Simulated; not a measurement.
**Run report: TaNH2Cl2O, molecular dynamics (part 1 of 3)**

System: TaNH2Cl2O, SMILES [NH2][Ta](=[O])([Cl])[Cl].
Method: RKS r2SCAN-d3bjatm/def2-SVP.

The geometry comes from this level: PBE0-D4/def2-TZVP. Figures and captions count atoms from 1; the log counts them from 0 in places.

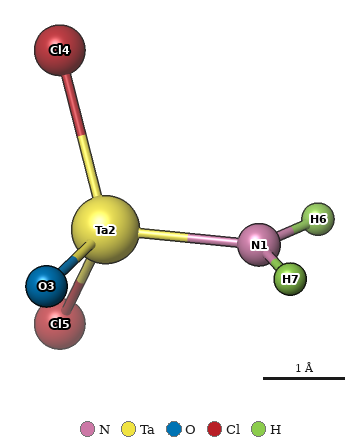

*The structure as given in the input (ball-and-stick view, seen at a tilt; atoms are numbered from 1 in the order of the input). Sticks mark near contacts.*

## Input file
```yaml
crystal:
  periodic: [false, false, false]
  atoms:
    - {symbol: N, position_ang: [-0.503564, 0.716354, 0.853650]}
    - {symbol: Ta, position_ang: [0.363572, -0.447883, -0.448523]}
    - {symbol: O, position_ang: [1.715274, -1.051062, 0.400240]}
    - {symbol: Cl, position_ang: [-1.045066, -2.177414, -1.038876]}
    - {symbol: Cl, position_ang: [1.051779, 0.773682, -2.281064]}
    - {symbol: H, position_ang: [-1.348861, 1.242094, 0.675555]}
    - {symbol: H, position_ang: [-0.171934, 0.876230, 1.793418]}
basis:
  gaussian: {orbitals: def2-SVP}
hamiltonian: {xc: {name: r2SCAN}, dispersion: d3bjatm}
md: {timestep: 0.5 fs, n_steps: 50, ensemble: nvt_nose_hoover, temperature: 1500, initial_velocities: maxwell_boltzmann, seed: 526}
```

Run on 4 threads of Arm Neoverse V1, 23 GiB of memory available, shared host.

Launched with:
```bash
dft run in.yaml --threads 4 --pin off --events-out ev --progress --plain --max-ram 10444MiB
```

## Output
```
Functional definition: r2SCAN
  name "r2SCAN"
  cite "Furness, Kaplan, Ning, Perdew & Sun, J. Phys. Chem. Lett. 11, 8208 (2020) doi:10.1021/acs.jpclett.0c02405"
  cite "Furness, Kaplan, Ning, Perdew & Sun, J. Phys. Chem. Lett. 11, 9248 (2020) doi:10.1021/acs.jpclett.0c03077"
  parent r2scan
  parameter k0 = 0.174
  parameter k1 = 0.065
  parameter a1 = 4.9479
  exchange = r2scan_x(k0 = k0, k1 = k1, a1 = a1)
  correlation = r2scan_c
1125 factors; their error is unknown
mean field evaluation 1: about -30145.9763 eV, gradient 8.6e1 eV
mean field evaluation 2: about -29924.2857 eV, gradient 2.8e2 eV
mean field evaluation 4: about -30157.6454 eV, gradient 3.8e1 eV
mean field evaluation 8: about -30160.5205 eV, gradient 7.5e-1 eV
mean field evaluation 16: about -30160.4626 eV, gradient 1.7e-3 eV
mean field -30160.46262682 eV, -1108.3765580400 hartree, gradient 2.6e-5 eV, S^2 0.000000; 0 other end points of the search recorded, 0 dependent functions left out
the calculation of the forces begins
reference -30160.46264710 eV, -1108.3765587852 hartree; 32, 32 occupied and 74, 74 virtual orbitals, 1125 factors
md step     0: t =     0.00 fs  T =  1500.0 K  F+E_penalty+E_count = -30160.51822744 eV  E_kin = 0.969450 eV  conserved = -30159.54877745 eV  (32 SCF iters)
these checks for a lower state are left out or cut short: starts, cluster_reference, orbital_swaps, neighbouring_geometries, increment
1125 factors; their error is unknown
mean field -30160.42008686 eV, -1108.3749947252 hartree, gradient 1.7e-5 eV, S^2 0.000000; 0 other end points of the search recorded, 0 dependent functions left out
the calculation of the forces begins
reference -30160.42010719 eV, -1108.3749954723 hartree; 32, 32 occupied and 74, 74 virtual orbitals, 1125 factors
md step     1: t =     0.50 fs  T =  1435.4 K  F+E_penalty+E_count = -30160.47578794 eV  E_kin = 0.927701 eV  conserved = -30159.54808704 eV  (34 SCF iters)
[... from here on the SCF iterations and repeated set-up lines of each step are left out, up to the last step ...]
md step     2: t =     1.00 fs  T =  1316.9 K  F+E_penalty+E_count = -30160.39696840 eV  E_kin = 0.851124 eV  conserved = -30159.54584648 eV  (34 SCF iters)
md step     3: t =     1.50 fs  T =  1197.9 K  F+E_penalty+E_count = -30160.31749360 eV  E_kin = 0.774215 eV  conserved = -30159.54328794 eV  (34 SCF iters)
md step     4: t =     2.00 fs  T =  1134.9 K  F+E_penalty+E_count = -30160.27602806 eV  E_kin = 0.733456 eV  conserved = -30159.54259585 eV  (33 SCF iters)
md step     5: t =     2.50 fs  T =  1142.9 K  F+E_penalty+E_count = -30160.28307499 eV  E_kin = 0.738687 eV  conserved = -30159.54443371 eV  (33 SCF iters)
md step     6: t =     3.00 fs  T =  1183.5 K  F+E_penalty+E_count = -30160.31180826 eV  E_kin = 0.764872 eV  conserved = -30159.54701453 eV  (33 SCF iters)
md step     7: t =     3.50 fs  T =  1198.7 K  F+E_penalty+E_count = -30160.32293705 eV  E_kin = 0.774719 eV  conserved = -30159.54833696 eV  (35 SCF iters)
md step     8: t =     4.00 fs  T =  1154.7 K  F+E_penalty+E_count = -30160.29410021 eV  E_kin = 0.746277 eV  conserved = -30159.54799005 eV  (35 SCF iters)
md step     9: t =     4.50 fs  T =  1054.2 K  F+E_penalty+E_count = -30160.22781053 eV  E_kin = 0.681338 eV  conserved = -30159.54669296 eV  (34 SCF iters)
md step    10: t =     5.00 fs  T =   924.0 K  F+E_penalty+E_count = -30160.14212945 eV  E_kin = 0.597159 eV  conserved = -30159.54524799 eV  (34 SCF iters)
md step    11: t =     5.50 fs  T =   796.7 K  F+E_penalty+E_count = -30160.05868048 eV  E_kin = 0.514913 eV  conserved = -30159.54410548 eV  (34 SCF iters)
md step    12: t =     6.00 fs  T =   699.7 K  F+E_penalty+E_count = -30159.99521449 eV  E_kin = 0.452200 eV  conserved = -30159.54341630 eV  (33 SCF iters)
md step    13: t =     6.50 fs  T =   649.8 K  F+E_penalty+E_count = -30159.96269430 eV  E_kin = 0.419977 eV  conserved = -30159.54318867 eV  (33 SCF iters)
md step    14: t =     7.00 fs  T =   652.8 K  F+E_penalty+E_count = -30159.96477341 eV  E_kin = 0.421924 eV  conserved = -30159.54339955 eV  (34 SCF iters)
md step    15: t =     7.50 fs  T =   703.4 K  F+E_penalty+E_count = -30159.99800962 eV  E_kin = 0.454616 eV  conserved = -30159.54403734 eV  (35 SCF iters)
md step    16: t =     8.00 fs  T =   785.7 K  F+E_penalty+E_count = -30160.05213769 eV  E_kin = 0.507814 eV  conserved = -30159.54508419 eV  (35 SCF iters)
md step    17: t =     8.50 fs  T =   874.4 K  F+E_penalty+E_count = -30160.11066090 eV  E_kin = 0.565130 eV  conserved = -30159.54643423 eV  (35 SCF iters)
md step    18: t =     9.00 fs  T =   938.2 K  F+E_penalty+E_count = -30160.15301911 eV  E_kin = 0.606347 eV  conserved = -30159.54774347 eV  (32 SCF iters)
md step    19: t =     9.50 fs  T =   949.1 K  F+E_penalty+E_count = -30160.16043822 eV  E_kin = 0.613383 eV  conserved = -30159.54831366 eV  (34 SCF iters)
md step    20: t =    10.00 fs  T =   898.5 K  F+E_penalty+E_count = -30160.12660729 eV  E_kin = 0.580712 eV  conserved = -30159.54734710 eV  (35 SCF iters)
md step    21: t =    10.50 fs  T =   812.7 K  F+E_penalty+E_count = -30160.06851898 eV  E_kin = 0.525271 eV  conserved = -30159.54489019 eV  (33 SCF iters)
md step    22: t =    11.00 fs  T =   747.4 K  F+E_penalty+E_count = -30160.02385740 eV  E_kin = 0.483019 eV  conserved = -30159.54266670 eV  (35 SCF iters)
md step    23: t =    11.50 fs  T =   749.6 K  F+E_penalty+E_count = -30160.02525451 eV  E_kin = 0.484458 eV  conserved = -30159.54281489 eV  (33 SCF iters)
md step    24: t =    12.00 fs  T =   816.2 K  F+E_penalty+E_count = -30160.07051880 eV  E_kin = 0.527498 eV  conserved = -30159.54525050 eV  (34 SCF iters)
md step    25: t =    12.50 fs  T =   895.1 K  F+E_penalty+E_count = -30160.12380623 eV  E_kin = 0.578531 eV  conserved = -30159.54774864 eV  (35 SCF iters)
md step    26: t =    13.00 fs  T =   929.5 K  F+E_penalty+E_count = -30160.14664752 eV  E_kin = 0.600767 eV  conserved = -30159.54862604 eV  (34 SCF iters)
md step    27: t =    13.50 fs  T =   894.9 K  F+E_penalty+E_count = -30160.12323024 eV  E_kin = 0.578352 eV  conserved = -30159.54790776 eV  (35 SCF iters)
md step    28: t =    14.00 fs  T =   802.8 K  F+E_penalty+E_count = -30160.06197758 eV  E_kin = 0.518832 eV  conserved = -30159.54645003 eV  (35 SCF iters)
md step    29: t =    14.50 fs  T =   684.5 K  F+E_penalty+E_count = -30159.98382111 eV  E_kin = 0.442388 eV  conserved = -30159.54499020 eV  (35 SCF iters)
md step    30: t =    15.00 fs  T =   573.7 K  F+E_penalty+E_count = -30159.91089933 eV  E_kin = 0.370784 eV  conserved = -30159.54389708 eV  (35 SCF iters)
md step    31: t =    15.50 fs  T =   496.7 K  F+E_penalty+E_count = -30159.86032470 eV  E_kin = 0.321028 eV  conserved = -30159.54328110 eV  (35 SCF iters)
md step    32: t =    16.00 fs  T =   468.8 K  F+E_penalty+E_count = -30159.84193266 eV  E_kin = 0.302963 eV  conserved = -30159.54314611 eV  (33 SCF iters)
md step    33: t =    16.50 fs  T =   493.3 K  F+E_penalty+E_count = -30159.85790302 eV  E_kin = 0.318807 eV  conserved = -30159.54347599 eV  (35 SCF iters)
md step    34: t =    17.00 fs  T =   562.1 K  F+E_penalty+E_count = -30159.90294018 eV  E_kin = 0.363297 eV  conserved = -30159.54425683 eV  (35 SCF iters)
md step    35: t =    17.50 fs  T =   656.2 K  F+E_penalty+E_count = -30159.96466557 eV  E_kin = 0.424121 eV  conserved = -30159.54544221 eV  (34 SCF iters)
md step    36: t =    18.00 fs  T =   747.6 K  F+E_penalty+E_count = -30160.02476372 eV  E_kin = 0.483147 eV  conserved = -30159.54685303 eV  (34 SCF iters)
md step    37: t =    18.50 fs  T =   804.5 K  F+E_penalty+E_count = -30160.06235791 eV  E_kin = 0.519948 eV  conserved = -30159.54803379 eV  (35 SCF iters)
md step    38: t =    19.00 fs  T =   803.7 K  F+E_penalty+E_count = -30160.06156486 eV  E_kin = 0.519406 eV  conserved = -30159.54819748 eV  (34 SCF iters)
md step    39: t =    19.50 fs  T =   747.4 K  F+E_penalty+E_count = -30160.02324603 eV  E_kin = 0.483044 eV  conserved = -30159.54665267 eV  (35 SCF iters)
md step    40: t =    20.00 fs  T =   675.7 K  F+E_penalty+E_count = -30159.97377802 eV  E_kin = 0.436736 eV  conserved = -30159.54388152 eV  (34 SCF iters)
md step    41: t =    20.50 fs  T =   651.3 K  F+E_penalty+E_count = -30159.95578595 eV  E_kin = 0.420956 eV  conserved = -30159.54204527 eV  (33 SCF iters)
md step    42: t =    21.00 fs  T =   713.0 K  F+E_penalty+E_count = -30159.99626559 eV  E_kin = 0.460825 eV  conserved = -30159.54305477 eV  (34 SCF iters)
md step    43: t =    21.50 fs  T =   838.8 K  F+E_penalty+E_count = -30160.08009995 eV  E_kin = 0.542103 eV  conserved = -30159.54607855 eV  (35 SCF iters)
md step    44: t =    22.00 fs  T =   962.0 K  F+E_penalty+E_count = -30160.16170145 eV  E_kin = 0.621756 eV  conserved = -30159.54858192 eV  (34 SCF iters)
md step    45: t =    22.50 fs  T =  1023.0 K  F+E_penalty+E_count = -30160.20109239 eV  E_kin = 0.661180 eV  conserved = -30159.54917361 eV  (35 SCF iters)
md step    46: t =    23.00 fs  T =  1001.8 K  F+E_penalty+E_count = -30160.18577582 eV  E_kin = 0.647481 eV  conserved = -30159.54820467 eV  (34 SCF iters)
md step    47: t =    23.50 fs  T =   915.2 K  F+E_penalty+E_count = -30160.12760780 eV  E_kin = 0.591515 eV  conserved = -30159.54662730 eV  (34 SCF iters)
md step    48: t =    24.00 fs  T =   797.3 K  F+E_penalty+E_count = -30160.04931942 eV  E_kin = 0.515287 eV  conserved = -30159.54513694 eV  (33 SCF iters)
md step    49: t =    24.50 fs  T =   682.6 K  F+E_penalty+E_count = -30159.97358658 eV  E_kin = 0.441153 eV  conserved = -30159.54404184 eV  (34 SCF iters)
these checks for a lower state are left out or cut short: starts, cluster_reference, orbital_swaps, neighbouring_geometries, increment
1125 factors; their error is unknown
mean field evaluation 416: about -30159.8623 eV, gradient 1.8e-5 eV
mean field -30159.86227630 eV, -1108.3544955651 hartree, gradient 1.8e-5 eV, S^2 0.000000; 0 other end points of the search recorded, 0 dependent functions left out
the calculation of the forces begins
reference -30159.86229596 eV, -1108.3544962875 hartree; 32, 32 occupied and 74, 74 virtual orbitals, 1125 factors
1125 factors; their error is unknown
mean field -30159.86227630 eV, -1108.3544955651 hartree, gradient 2.0e-5 eV, S^2 0.000000; 1 other end points of the search recorded, 0 dependent functions left out
the calculation of the forces begins
reference -30159.86229596 eV, -1108.3544962875 hartree; 32, 32 occupied and 74, 74 virtual orbitals, 1125 factors
md step    50: t =    25.00 fs  T =   597.6 K  F+E_penalty+E_count = -30159.91760974 eV  E_kin = 0.386248 eV  conserved = -30159.54341719 eV  (33 SCF iters)
```

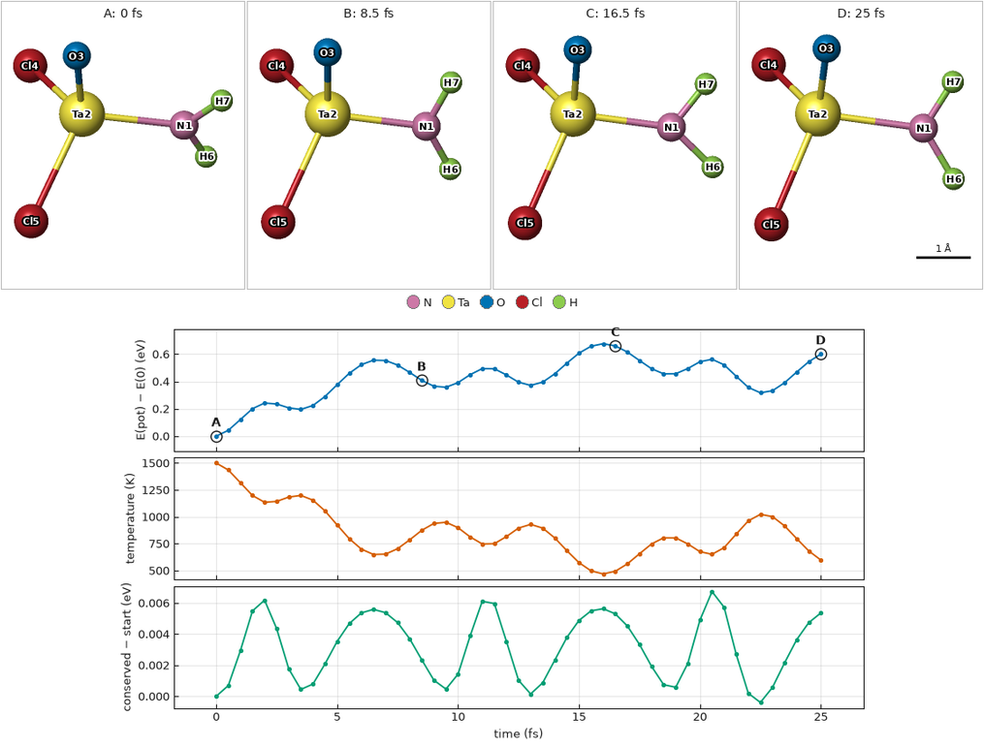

*Frames of the molecular dynamics (ball-and-stick, seen at a tilt) above the curves, on which the letters mark them.*

The trajectory kept here has 51 frames over 25 fs. The temperature starts at 1500 K, ranges from 469 to 1500 K and averages 747 K over the second half. The potential energy ends 0.601 eV above its first value. The conserved quantity stays within 0.0071 eV. After an unweighted best fit of the last frame on the first, the root-mean-square displacement is 0.33 Å, and H6 has moved furthest (0.58 Å).

```
Total energy: -30159.91762940 eV, -1108.3565297539 hartree
Atom 0 at    -0.413574     0.796039     0.871570 Å, force    -0.875019     1.574824    -0.937566 eV/Å
Atom 1 at     0.377706    -0.467486    -0.473644 Å, force    -0.585307     1.908240     1.309990 eV/Å
Atom 2 at     1.560593    -1.058951     0.619172 Å, force     0.581874    -0.620499    -0.245753 eV/Å
Atom 3 at    -1.035562    -2.186839    -1.009965 Å, force    -0.398415    -0.464336    -0.126459 eV/Å
Atom 4 at     0.995147     0.850888    -2.290237 Å, force     0.290023    -0.073586    -0.005509 eV/Å
Atom 5 at    -0.841139     1.824646     0.705992 Å, force     1.048988    -3.355217     0.790215 eV/Å
Atom 6 at    -0.354870     0.446866     1.854486 Å, force    -0.062145     1.030573    -0.784917 eV/Å
Dipole moment:    -0.367541     0.443996     0.188002 e Å
```

## Trajectory as extended XYZ (Å, eV, eV/Å), 51 frames, from step=0 to step=50
```
7
Properties=species:S:1:pos:R:3:forces:R:3 step=0 time_fs=0.0 energy=-30160.51823 temperature=1500.0
N    -0.5036    0.7164    0.8537    0.1865  -0.2004  -0.1613
Ta    0.3636   -0.4479   -0.4485   -0.4673   0.1856  -0.3479
O     1.7153   -1.0511    0.4002    0.6066  -0.2519   0.4256
Cl   -1.0451   -2.1774   -1.0389   -0.1898  -0.2495  -0.0525
Cl    1.0518    0.7737   -2.2811    0.1163   0.1812  -0.2338
H    -1.3489    1.2421    0.6756   -0.3529   0.2310  -0.0470
H    -0.1719    0.8762    1.7934    0.1005   0.1041   0.4170
7
Properties=species:S:1:pos:R:3:forces:R:3 step=1 time_fs=0.5 energy=-30160.47579 temperature=1435.4
N    -0.5011    0.7171    0.8500    1.3979  -1.0939  -0.1220
Ta    0.3633   -0.4481   -0.4488   -0.3047   0.1211  -0.3970
O     1.7136   -1.0511    0.4060    0.5266  -0.2284   0.3884
Cl   -1.0441   -2.1767   -1.0381   -0.2132  -0.2732  -0.0583
Cl    1.0504    0.7750   -2.2810    0.1156   0.1797  -0.2292
H    -1.3114    1.2378    0.6620   -1.5934   1.0780  -0.2027
H    -0.1608    0.8344    1.7879    0.0711   0.2168   0.6207
7
Properties=species:S:1:pos:R:3:forces:R:3 step=2 time_fs=1.0 energy=-30160.39697 temperature=1316.9
N    -0.4983    0.7176    0.8463    2.5989  -1.9762   0.0897
Ta    0.3631   -0.4483   -0.4491   -0.1384   0.0539  -0.4472
O     1.7119   -1.0512    0.4118    0.4440  -0.2041   0.3484
Cl   -1.0431   -2.1759   -1.0373   -0.2369  -0.2973  -0.0640
Cl    1.0491    0.7764   -2.2809    0.1149   0.1779  -0.2245
H    -1.2778    1.2361    0.6481   -2.7726   1.9373  -0.3877
H    -0.1494    0.7930    1.7839   -0.0099   0.3084   0.6853
```

The run behind this (7 atoms in its input) needed 3 min (wall time) on 4 threads of Arm Neoverse V1. The machine was shared with other jobs. The program was a development build.
